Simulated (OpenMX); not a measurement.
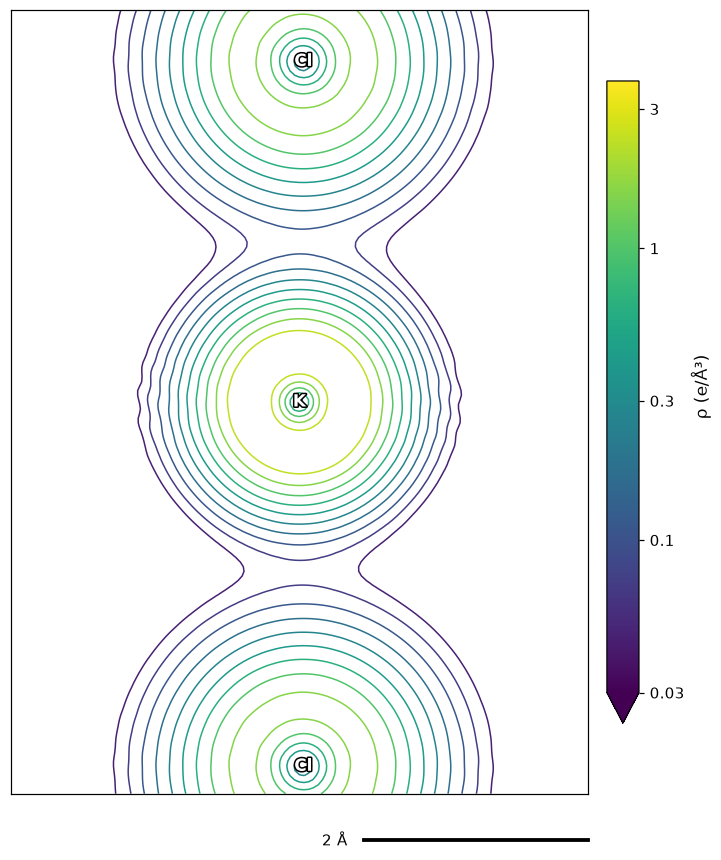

*KCl. Valence charge density (pseudo) on the (011̄) plane of the conventional cell.*

Space group P1; changed on purpose from its base cell (atoms moved at random by about 0.15 A).

The calculation used OpenMX 3.8.5, OpenMX Kohn-Sham DFT of a periodic cell, PBE with D3(BJ), OpenMX 2013 PBE set.

Core electrons are replaced by pseudopotentials, and the valence fields are smoothed inside the atomic spheres.

> What do the fields say about this system?

- The plane passes through K and Cl nuclei.
- K–Cl (3.04 Å): ρ at the midpoint is about 0.11 e/Å³.
- K–Cl (3.25 Å): the density is about 0.07 e/Å³ at the midpoint.
- Between the atoms the lowest density in this plane is 0.006 e/Å³.

> Metal or insulator at this level of theory?

It is gapped, with a Kohn–Sham gap of 5.5 eV on the k-point mesh, an upper bound to the gap of this method.

Run time: the OpenMX run behind this (2 atoms in its input) took 63 s (wall time) on one thread of Arm Neoverse V1. The host was shared with other jobs, which can slow a run.
